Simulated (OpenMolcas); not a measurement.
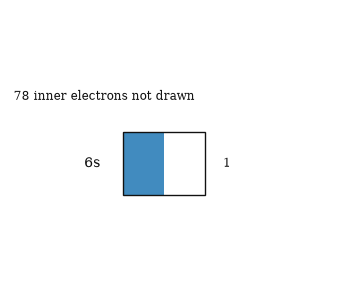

Fig. 1: The outer shells of the leading configuration of the lowest level: a box for each of the 2l + 1 orbitals, shaded by the share of the shell that is filled, with the electron count at the right.

**At⁶⁺: multiconfigurational calculation**

System: At⁶⁺.
Method: state-averaged SS-CASPT2, IPEA shift 0.25, imaginary shift 0.1 hartree, closed shells 5d correlated, active space 1 electron in the shells 6s 6p, basis ANO-R1, X2C scalar Hamiltonian, spin-orbit coupling by RASSI with atomic mean-field integrals (OpenMolcas).

**Input**
```
&GATEWAY
Coord
1

At 0.0 0.0 0.0
Basis=ANO-R1
Group=XYZ
NoMove
AngMom=0.0 0.0 0.0
AMFI
&SEWARD
&RASSCF
FileOrb=start.orb
Symmetry=1
Spin=2
nActEl=1 0 0
Inactive=20 19
Ras2=1 3
CIRoot=1 1 1
SDav=1
CIMx=300
Iter=120 100
PrWF=0.3
OrbListing=Nothing
MaxOrb=0
Atom
>>> COPY $Project.JobIph JOB001
&RASSCF
FileOrb=start.orb
Symmetry=2
Spin=2
nActEl=1 0 0
Inactive=20 19
Ras2=1 3
CIRoot=3 3 1
SDav=3
CIMx=300
Iter=120 100
PrWF=0.3
OrbListing=Nothing
MaxOrb=0
Atom
>>> COPY $Project.JobIph JOB002
&RASSI
NrOfJobIphs=2 1 3
1
1 2 3
IphNames
JOB001
JOB002
EJob
SpinOrbit
DIPRint=1.0
SOCoupling=1000.0
Subsets=2
MEES
Property=10
'ANGMOM' 1 'ANGMOM' 2 'ANGMOM' 3 'MLTPL  1' 1 'MLTPL  1' 2 'MLTPL  1' 3
'AMFI' 1 'AMFI' 2 'AMFI' 3 'MLTPL  2' 6
SOProperty=3
'ANGMOM' 1 'ANGMOM' 2 'ANGMOM' 3
>>> COPY JOB001 $Project.JobIph
&CASPT2
Multistate=1 1
Frozen=15 19
IPEA=0.25
Imaginary=0.1
MaxIter=60
WThr=0.0 0.3 0.05
PrWF=0.5
NoMix
>>> COPY JOB002 $Project.JobIph
&CASPT2
Multistate=3 1 2 3
Frozen=15 19
IPEA=0.25
Imaginary=0.1
MaxIter=60
WThr=0.0 0.3 0.05
PrWF=0.5
NoMix
```

The file start.orb holds starting orbitals from an earlier step. A driver script formed the levels outside the program, from RASSI's spin-orbit matrix and the CASPT2 energies (for multi-state variants, the effective Hamiltonian), averaged over the components of each term or state. The log and the time are those of the CASPT2 step.

**The program's output (extracts)**
```
--- CASPT2 ---
Orbital specifications:
      -----------------------

      Symmetry species                           1   2
                                                ag  au
      Frozen orbitals                           15  19
      Inactive orbitals                          5   0
      Active orbitals                            1   3
      Secondary orbitals                         6  10
      Deleted orbitals                           0   0
      Number of basis functions                 27  32
Type of calculation                        SS-CASPT2
      Fock operator                              state-specific
      IPEA shift                                 0.25
      Real shift                                 0.00
      Imaginary shift                            0.10
      The input orbitals will be transformed to quasi-canonical
Reference energy:      -22859.7180385489
      E2 (Non-variational):      -0.2575039380
      Shift correction:          -0.0000649360
      E2 (Variational):          -0.2575688740
      Total energy:          -22859.9756074228
      Residual norm:              0.0000003130
      Reference weight:           0.96117
      Contributions to the CASPT2 correlation energy
      Active & Virtual Only:         -0.0000000000
      One Inactive Excited:          -0.0448526715
      Two Inactive Excited:          -0.2126512665
::    CASPT2 Root  1     Total energy: -22859.97560742
--- CASPT2 ---
Orbital specifications:
      -----------------------

      Symmetry species                           1   2
                                                ag  au
      Frozen orbitals                           15  19
      Inactive orbitals                          5   0
      Active orbitals                            1   3
      Secondary orbitals                         6  10
      Deleted orbitals                           0   0
      Number of basis functions                 27  32
Type of calculation                        MS-CASPT2
      Fock operator                              state-specific
      IPEA shift                                 0.25
      Real shift                                 0.00
      Imaginary shift                            0.10
      The input orbitals will be transformed to quasi-canonical
Reference energy:      -22859.1148068219
      E2 (Non-variational):      -0.2492052794
      Shift correction:          -0.0000724330
      E2 (Variational):          -0.2492777124
      Total energy:          -22859.3640845343
      Residual norm:              0.0000006369
      Reference weight:           0.96119
      Contributions to the CASPT2 correlation energy
      Active & Virtual Only:          0.0000000000
      One Inactive Excited:          -0.0375032838
      Two Inactive Excited:          -0.2117019956
Reference energy:      -22859.1148068219
      E2 (Non-variational):      -0.2492052794
      Shift correction:          -0.0000724330
      E2 (Variational):          -0.2492777124
      Total energy:          -22859.3640845343
      Residual norm:              0.0000006369
      Reference weight:           0.96119
      Contributions to the CASPT2 correlation energy
      Active & Virtual Only:          0.0000000000
      One Inactive Excited:          -0.0375032838
      Two Inactive Excited:          -0.2117019956
::    CASPT2 Root  1     Total energy: -22859.36408453
::    CASPT2 Root  2     Total energy: -22859.36408453
::    CASPT2 Root  3     Total energy: -22859.36408453
::    MS-CASPT2 Root  1     Total energy: -22859.36408453
::    MS-CASPT2 Root  2     Total energy: -22859.36408453
::    MS-CASPT2 Root  3     Total energy: -22859.36408453
```

**Spin-orbit levels, grouped by J and assigned**

```
Configuration   Level  E (cm⁻¹)  LS purity (%)  Landé g
           6s   ²S₁/₂         0            100    2.002
           6p  ²P°₁/₂   106,700            100    0.666
           6p  ²P°₃/₂   148,000            100    1.334
```

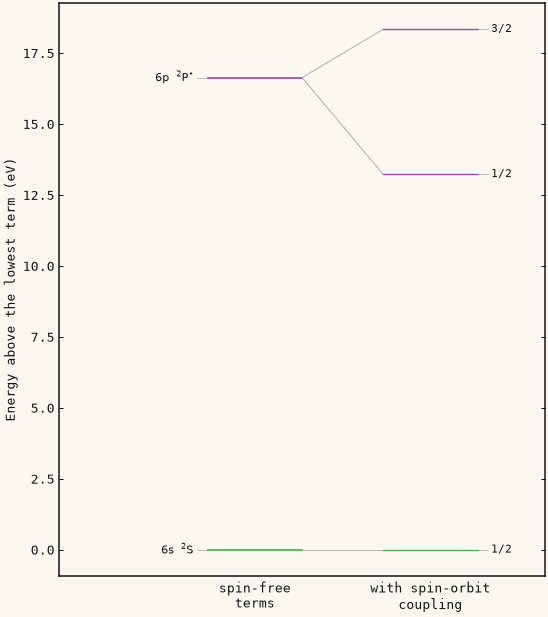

Fig. 2: Terms of At⁶⁺ without and with spin-orbit coupling; numbers at the right are J. 6s ²S (at 0) gives the one level J = 1/2; 6p ²P° (at 16.6 eV) splits over 5.11 eV into J = 1/2, 3/2 from the bottom up (normal). The ground level lies 0 below the lowest term.

**Key numbers**

- outcome: converged
- lowest level: 6s ²S₁/₂
- first excited level: 6p ²P°₁/₂, 106,722 cm⁻¹
- energy of the lowest spin-free term: −22859.97561 hartree
- energy of the lowest spin-orbit level: −22859.97561 hartree
- CASPT2 correlation energy: −0.2576 hartree
- largest spread among components of a term: 0.0 cm⁻¹
- lowest reference weight: 0.961
- hardware: 1 CPU thread, shared host
- wall time: 0.58 s

**Notes**

The run is of multi-state type; this report uses its single-state energies. To bear in mind: small basis contracted for the neutral atom, rough for a high charge; spin-orbit splittings of 6p ions too small.
